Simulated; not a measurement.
## Run report: C3H3NO, molecular dynamics (part 1 of 3)

System: C3H3NO, SMILES C=C1OC1=N.
Method: RKS BLYP/def2-SVP.

The geometry comes from this level: PBE0-D4/def2-TZVP. Figures and captions count atoms from 1; the log counts them from 0 in places.

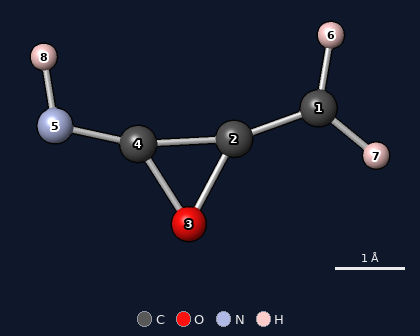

**Figure 1.** The starting structure (ball-and-stick view, seen on its broad side; atoms are numbered from 1 in the order of the input).

**The input**
```yaml
crystal:
  periodic: [false, false, false]
  atoms:
    - {symbol: C, position_ang: [0.227033, 1.566694, 0.007318]}
    - {symbol: C, position_ang: [0.314956, 0.259700, 0.035377]}
    - {symbol: O, position_ang: [1.313789, -0.717005, 0.196119]}
    - {symbol: C, position_ang: [0.006280, -1.106614, 0.004752]}
    - {symbol: N, position_ang: [-0.571457, -2.199465, -0.069275]}
    - {symbol: H, position_ang: [-0.736181, 2.033641, -0.141756]}
    - {symbol: H, position_ang: [1.106437, 2.184963, 0.131734]}
    - {symbol: H, position_ang: [-1.568855, -2.079014, -0.220069]}
basis:
  gaussian: {orbitals: def2-SVP}
hamiltonian: {xc: {name: BLYP}}
md: {timestep: 1 fs, n_steps: 50, ensemble: nve, temperature: 1500, initial_velocities: maxwell_boltzmann, seed: 341}
```

Run on 2 threads of Arm Neoverse V2, 23 GiB of memory available, shared host.

Command:
```bash
dft run in.yaml --threads 2 --pin off --events-out ev --progress --plain --max-ram 4352MiB
```

**Output**
```
Functional definition: BLYP
  name "BLYP"
  cite "Becke, Phys. Rev. A 38, 3098 (1988) doi:10.1103/PhysRevA.38.3098"
  cite "Lee, Yang & Parr, Phys. Rev. B 37, 785 (1988) doi:10.1103/PhysRevB.37.785"
  parameter beta = 0.0042
  parameter a = 0.04918
  parameter b = 0.132
  parameter c = 0.2533
  parameter d = 0.349
  exchange = b88_x(beta = beta)
  correlation = lyp_c(a = a, b = b, c = c, d = d)
963 factors; their error is unknown
mean field evaluation 1: about -6677.1967 eV, gradient 6.7e1 eV
mean field evaluation 2: about -6655.1699 eV, gradient 1.1e2 eV
mean field evaluation 4: about -6686.8370 eV, gradient 1.3e1 eV
mean field evaluation 8: about -6687.1524 eV, gradient 2.0e-1 eV
mean field evaluation 16: about -6687.1001 eV, gradient 3.1e-4 eV
mean field -6687.10006453 eV, -245.7463946923 hartree, gradient 1.2e-5 eV, S^2 0.000000; 0 other end points of the search recorded, 0 dependent functions left out
the calculation of the forces begins
reference -6687.10033428 eV, -245.7464046055 hartree; 18, 18 occupied and 67, 67 virtual orbitals, 963 factors
md step     0: t =     0.00 fs  T =  1500.0 K  F+E_penalty+E_count = -6687.10006453 eV  E_kin = 1.163340 eV  conserved = -6685.93672454 eV  (29 SCF iters)
these checks for a lower state are left out or cut short: starts, cluster_reference, orbital_swaps, neighbouring_geometries, increment
963 factors; their error is unknown
mean field -6686.97725736 eV, -245.7418816120 hartree, gradient 1.2e-5 eV, S^2 0.000000; 0 other end points of the search recorded, 0 dependent functions left out
the calculation of the forces begins
reference -6686.97752885 eV, -245.7418915890 hartree; 18, 18 occupied and 67, 67 virtual orbitals, 963 factors
md step     1: t =     1.00 fs  T =  1352.2 K  F+E_penalty+E_count = -6686.97725736 eV  E_kin = 1.048699 eV  conserved = -6685.92855786 eV  (33 SCF iters)
[... from here on the SCF iterations and repeated set-up lines of each step are left out, up to the last step ...]
md step     2: t =     2.00 fs  T =   988.2 K  F+E_penalty+E_count = -6686.68262971 eV  E_kin = 0.766395 eV  conserved = -6685.91623476 eV  (32 SCF iters)
md step     3: t =     3.00 fs  T =   639.5 K  F+E_penalty+E_count = -6686.40368291 eV  E_kin = 0.495954 eV  conserved = -6685.90772892 eV  (32 SCF iters)
md step     4: t =     4.00 fs  T =   477.0 K  F+E_penalty+E_count = -6686.27550926 eV  E_kin = 0.369962 eV  conserved = -6685.90554701 eV  (33 SCF iters)
md step     5: t =     5.00 fs  T =   539.4 K  F+E_penalty+E_count = -6686.33018317 eV  E_kin = 0.418345 eV  conserved = -6685.91183833 eV  (34 SCF iters)
md step     6: t =     6.00 fs  T =   701.3 K  F+E_penalty+E_count = -6686.46865254 eV  E_kin = 0.543903 eV  conserved = -6685.92474913 eV  (33 SCF iters)
md step     7: t =     7.00 fs  T =   750.0 K  F+E_penalty+E_count = -6686.51046242 eV  E_kin = 0.581695 eV  conserved = -6685.92876765 eV  (32 SCF iters)
md step     8: t =     8.00 fs  T =   680.8 K  F+E_penalty+E_count = -6686.43659791 eV  E_kin = 0.527969 eV  conserved = -6685.90862901 eV  (31 SCF iters)
md step     9: t =     9.00 fs  T =   774.9 K  F+E_penalty+E_count = -6686.51356878 eV  E_kin = 0.600957 eV  conserved = -6685.91261196 eV  (33 SCF iters)
md step    10: t =    10.00 fs  T =   972.9 K  F+E_penalty+E_count = -6686.68809266 eV  E_kin = 0.754554 eV  conserved = -6685.93353898 eV  (32 SCF iters)
md step    11: t =    11.00 fs  T =   948.1 K  F+E_penalty+E_count = -6686.66449454 eV  E_kin = 0.735339 eV  conserved = -6685.92915569 eV  (32 SCF iters)
md step    12: t =    12.00 fs  T =   710.6 K  F+E_penalty+E_count = -6686.46691617 eV  E_kin = 0.551126 eV  conserved = -6685.91579016 eV  (33 SCF iters)
md step    13: t =    13.00 fs  T =   490.5 K  F+E_penalty+E_count = -6686.28695673 eV  E_kin = 0.380403 eV  conserved = -6685.90655329 eV  (34 SCF iters)
md step    14: t =    14.00 fs  T =   467.4 K  F+E_penalty+E_count = -6686.26790523 eV  E_kin = 0.362502 eV  conserved = -6685.90540364 eV  (34 SCF iters)
md step    15: t =    15.00 fs  T =   661.7 K  F+E_penalty+E_count = -6686.42667180 eV  E_kin = 0.513191 eV  conserved = -6685.91348102 eV  (34 SCF iters)
md step    16: t =    16.00 fs  T =   913.6 K  F+E_penalty+E_count = -6686.63657740 eV  E_kin = 0.708574 eV  conserved = -6685.92800367 eV  (35 SCF iters)
md step    17: t =    17.00 fs  T =   979.1 K  F+E_penalty+E_count = -6686.69164609 eV  E_kin = 0.759342 eV  conserved = -6685.93230387 eV  (31 SCF iters)
md step    18: t =    18.00 fs  T =   851.8 K  F+E_penalty+E_count = -6686.57006080 eV  E_kin = 0.660589 eV  conserved = -6685.90947157 eV  (34 SCF iters)
md step    19: t =    19.00 fs  T =   848.1 K  F+E_penalty+E_count = -6686.57010834 eV  E_kin = 0.657751 eV  conserved = -6685.91235713 eV  (35 SCF iters)
md step    20: t =    20.00 fs  T =   942.7 K  F+E_penalty+E_count = -6686.66146143 eV  E_kin = 0.731126 eV  conserved = -6685.93033555 eV  (35 SCF iters)
md step    21: t =    21.00 fs  T =   857.3 K  F+E_penalty+E_count = -6686.58994259 eV  E_kin = 0.664924 eV  conserved = -6685.92501883 eV  (34 SCF iters)
md step    22: t =    22.00 fs  T =   615.9 K  F+E_penalty+E_count = -6686.39266666 eV  E_kin = 0.477676 eV  conserved = -6685.91499076 eV  (34 SCF iters)
md step    23: t =    23.00 fs  T =   394.4 K  F+E_penalty+E_count = -6686.21447459 eV  E_kin = 0.305878 eV  conserved = -6685.90859651 eV  (35 SCF iters)
md step    24: t =    24.00 fs  T =   323.3 K  F+E_penalty+E_count = -6686.15734469 eV  E_kin = 0.250749 eV  conserved = -6685.90659535 eV  (35 SCF iters)
md step    25: t =    25.00 fs  T =   439.4 K  F+E_penalty+E_count = -6686.25150462 eV  E_kin = 0.340795 eV  conserved = -6685.91070950 eV  (35 SCF iters)
md step    26: t =    26.00 fs  T =   654.2 K  F+E_penalty+E_count = -6686.42945741 eV  E_kin = 0.507392 eV  conserved = -6685.92206515 eV  (34 SCF iters)
md step    27: t =    27.00 fs  T =   774.1 K  F+E_penalty+E_count = -6686.52964879 eV  E_kin = 0.600345 eV  conserved = -6685.92930412 eV  (34 SCF iters)
md step    28: t =    28.00 fs  T =   751.1 K  F+E_penalty+E_count = -6686.49257276 eV  E_kin = 0.582543 eV  conserved = -6685.91002938 eV  (34 SCF iters)
md step    29: t =    29.00 fs  T =   873.6 K  F+E_penalty+E_count = -6686.58576143 eV  E_kin = 0.677552 eV  conserved = -6685.90820927 eV  (34 SCF iters)
md step    30: t =    30.00 fs  T =  1156.4 K  F+E_penalty+E_count = -6686.82812604 eV  E_kin = 0.896845 eV  conserved = -6685.93128080 eV  (34 SCF iters)
md step    31: t =    31.00 fs  T =  1257.2 K  F+E_penalty+E_count = -6686.90496191 eV  E_kin = 0.975010 eV  conserved = -6685.92995234 eV  (34 SCF iters)
md step    32: t =    32.00 fs  T =  1121.6 K  F+E_penalty+E_count = -6686.78993963 eV  E_kin = 0.869857 eV  conserved = -6685.92008254 eV  (33 SCF iters)
md step    33: t =    33.00 fs  T =   915.4 K  F+E_penalty+E_count = -6686.62244938 eV  E_kin = 0.709981 eV  conserved = -6685.91246874 eV  (33 SCF iters)
md step    34: t =    34.00 fs  T =   792.3 K  F+E_penalty+E_count = -6686.52343881 eV  E_kin = 0.614445 eV  conserved = -6685.90899365 eV  (34 SCF iters)
md step    35: t =    35.00 fs  T =   816.3 K  F+E_penalty+E_count = -6686.54562494 eV  E_kin = 0.633074 eV  conserved = -6685.91255135 eV  (34 SCF iters)
md step    36: t =    36.00 fs  T =   912.9 K  F+E_penalty+E_count = -6686.63172256 eV  E_kin = 0.708023 eV  conserved = -6685.92369941 eV  (51 SCF iters)
md step    37: t =    37.00 fs  T =   903.0 K  F+E_penalty+E_count = -6686.62861503 eV  E_kin = 0.700345 eV  conserved = -6685.92826959 eV  (34 SCF iters)
md step    38: t =    38.00 fs  T =   778.6 K  F+E_penalty+E_count = -6686.51276830 eV  E_kin = 0.603858 eV  conserved = -6685.90891001 eV  (33 SCF iters)
md step    39: t =    39.00 fs  T =   810.2 K  F+E_penalty+E_count = -6686.54061054 eV  E_kin = 0.628349 eV  conserved = -6685.91226180 eV  (32 SCF iters)
md step    40: t =    40.00 fs  T =   957.8 K  F+E_penalty+E_count = -6686.67270162 eV  E_kin = 0.742846 eV  conserved = -6685.92985569 eV  (32 SCF iters)
md step    41: t =    41.00 fs  T =   949.4 K  F+E_penalty+E_count = -6686.66157016 eV  E_kin = 0.736333 eV  conserved = -6685.92523696 eV  (32 SCF iters)
md step    42: t =    42.00 fs  T =   792.9 K  F+E_penalty+E_count = -6686.53295183 eV  E_kin = 0.614916 eV  conserved = -6685.91803563 eV  (32 SCF iters)
md step    43: t =    43.00 fs  T =   614.4 K  F+E_penalty+E_count = -6686.39081766 eV  E_kin = 0.476494 eV  conserved = -6685.91432358 eV  (34 SCF iters)
md step    44: t =    44.00 fs  T =   501.9 K  F+E_penalty+E_count = -6686.30048820 eV  E_kin = 0.389251 eV  conserved = -6685.91123739 eV  (35 SCF iters)
md step    45: t =    45.00 fs  T =   515.2 K  F+E_penalty+E_count = -6686.31042075 eV  E_kin = 0.399604 eV  conserved = -6685.91081651 eV  (33 SCF iters)
md step    46: t =    46.00 fs  T =   647.8 K  F+E_penalty+E_count = -6686.42075104 eV  E_kin = 0.502409 eV  conserved = -6685.91834154 eV  (33 SCF iters)
md step    47: t =    47.00 fs  T =   764.8 K  F+E_penalty+E_count = -6686.52134370 eV  E_kin = 0.593158 eV  conserved = -6685.92818557 eV  (31 SCF iters)
md step    48: t =    48.00 fs  T =   761.2 K  F+E_penalty+E_count = -6686.50611234 eV  E_kin = 0.590364 eV  conserved = -6685.91574796 eV  (32 SCF iters)
md step    49: t =    49.00 fs  T =   828.2 K  F+E_penalty+E_count = -6686.55223982 eV  E_kin = 0.642346 eV  conserved = -6685.90989390 eV  (32 SCF iters)
these checks for a lower state are left out or cut short: starts, cluster_reference, orbital_swaps, neighbouring_geometries, increment
963 factors; their error is unknown
mean field -6686.71731920 eV, -245.7323290608 hartree, gradient 1.3e-5 eV, S^2 0.000000; 0 other end points of the search recorded, 0 dependent functions left out
the calculation of the forces begins
reference -6686.71758600 eV, -245.7323388656 hartree; 18, 18 occupied and 67, 67 virtual orbitals, 963 factors
963 factors; their error is unknown
mean field evaluation 416: about -6686.7736 eV, gradient 2.8e-1 eV
mean field -6686.71731920 eV, -245.7323290608 hartree, gradient 2.2e-5 eV, S^2 0.000000; 1 other end points of the search recorded, 0 dependent functions left out
the calculation of the forces begins
reference -6686.71758600 eV, -245.7323388656 hartree; 18, 18 occupied and 67, 67 virtual orbitals, 963 factors
md step    50: t =    50.00 fs  T =  1013.9 K  F+E_penalty+E_count = -6686.71731920 eV  E_kin = 0.786353 eV  conserved = -6685.93096616 eV  (30 SCF iters)
```

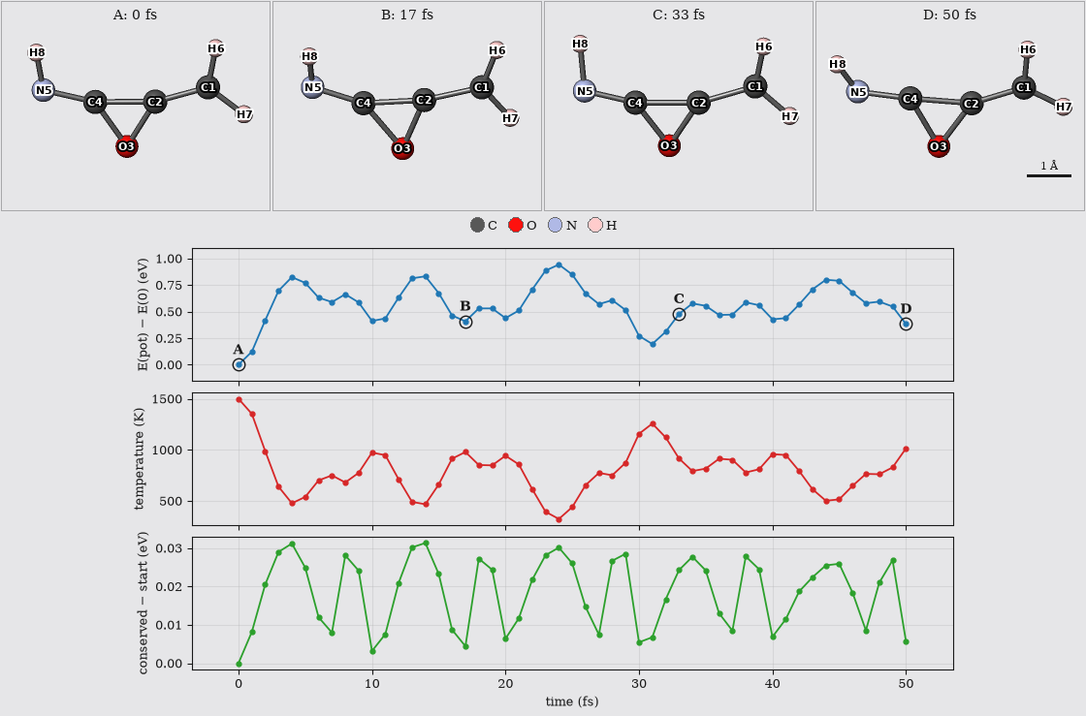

**Figure 2.** Frames of the molecular dynamics (ball-and-stick, seen at a tilt) above the curves, on which the letters mark them. The trajectory kept here has 51 frames over 50 fs. The temperature starts at 1500 K, ranges from 323 to 1500 K and averages 819 K over the second half. The potential energy ends 0.383 eV above its first value. The conserved quantity stays within 0.031 eV. After an unweighted best fit of the last frame on the first, the root-mean-square displacement is 0.15 Å, and H8 has moved furthest (0.27 Å).

```
Total energy: -6686.71758600 eV, -245.7323388656 hartree
Atom 0 at     0.238492     1.602909     0.017126 Å, force     0.371533    -0.028483    -0.233046 eV/Å
Atom 1 at     0.379983     0.289965     0.024652 Å, force    -0.516447    -1.208494     0.657188 eV/Å
Atom 2 at     1.289128    -0.774087     0.206436 Å, force     0.581541     1.227675    -0.457166 eV/Å
Atom 3 at    -0.112682    -1.053838     0.026359 Å, force     1.447187     0.176512    -0.054386 eV/Å
Atom 4 at    -0.508354    -2.217512    -0.106171 Å, force     0.818997    -0.947570     0.411199 eV/Å
Atom 5 at    -0.747698     1.984169    -0.085285 Å, force    -1.303116     0.461046    -0.173684 eV/Å
Atom 6 at     1.033653     2.320757    -0.006614 Å, force     0.927395     0.443865     0.200865 eV/Å
Atom 7 at    -1.463880    -2.429563    -0.035786 Å, force    -2.327090    -0.124552    -0.350970 eV/Å
Dipole moment:    -0.441515     0.339609    -0.019799 e Å
```

**Trajectory as extended XYZ (Å, eV, eV/Å), 51 frames, from step=0 to step=50**
```
8
Properties=species:S:1:pos:R:3:forces:R:3 step=0 time_fs=0.0 energy=-6687.10006 temperature=1500.0
C     0.2270    1.5667    0.0073   -0.0390   0.7653  -0.0142
C     0.3150    0.2597    0.0354   -0.3189  -0.0233  -0.0471
O     1.3138   -0.7170    0.1961    1.5873  -0.3018   0.2402
C     0.0063   -1.1066    0.0048   -0.4040   0.2583  -0.0628
N    -0.5715   -2.1995   -0.0693   -0.1131  -1.3969  -0.0012
H    -0.7362    2.0336   -0.1418   -0.5315   0.3084  -0.0837
H     1.1064    2.1850    0.1317    0.4776   0.3791   0.0674
H    -1.5689   -2.0790   -0.2201   -0.6584   0.0108  -0.0986
8
Properties=species:S:1:pos:R:3:forces:R:3 step=1 time_fs=1.0 energy=-6686.97726 temperature=1352.2
C     0.2318    1.5413    0.0081   -0.3403   3.2996  -0.1411
C     0.3073    0.2618    0.0365   -0.1952  -1.1741   0.0437
O     1.3097   -0.7069    0.1979    2.0408  -0.4608   0.1934
C     0.0163   -1.0942    0.0045   -1.4873  -1.4291  -0.1295
N    -0.5696   -2.2037   -0.0739   -1.8364  -0.1252  -0.0945
H    -0.7314    2.0428   -0.1404   -0.0934   0.0190  -0.0164
H     1.1217    2.1688    0.1105    0.1886   0.1102   0.0643
H    -1.6368   -2.0450   -0.1846    1.7232  -0.2396   0.0801
8
Properties=species:S:1:pos:R:3:forces:R:3 step=2 time_fs=2.0 energy=-6686.68263 temperature=988.2
C     0.2364    1.5185    0.0088   -0.5615   5.8582  -0.2803
C     0.2995    0.2631    0.0376   -0.0814  -2.3495   0.1380
O     1.3069   -0.6970    0.1998    2.4351  -0.6194   0.1488
C     0.0252   -1.0829    0.0042   -2.3981  -2.9743  -0.1763
N    -0.5690   -2.2079   -0.0785   -2.4900   0.9506   0.0406
H    -0.7276    2.0521   -0.1392    0.3038  -0.2608   0.0444
H     1.1388    2.1537    0.0898   -0.1238  -0.1617   0.0748
H    -1.6883   -2.0132   -0.1484    2.9160  -0.4432   0.0100
8
Properties=species:S:1:pos:R:3:forces:R:3 step=3 time_fs=3.0 energy=-6686.40368 temperature=639.5
C     0.2404    1.5004    0.0093   -0.6688   7.8756  -0.4069
C     0.2917    0.2624    0.0388    0.0084  -3.2115   0.2287
O     1.3056   -0.6875    0.2018    2.7145  -0.7834   0.0978
C     0.0322   -1.0740    0.0037   -3.0445  -4.2861  -0.1974
N    -0.5701   -2.2115   -0.0831   -2.5005   1.7719   0.2465
H    -0.7208    2.0589   -0.1376    0.5216  -0.4346   0.0768
H     1.1547    2.1370    0.0699   -0.3373  -0.3402   0.1048
H    -1.7119   -1.9857   -0.1120    3.3065  -0.5918  -0.1503
```

The run behind this (8 atoms in its input) needed 53 s of wall time on 2 threads of Arm Neoverse V2. The machine was shared with other jobs. The program was a development build.
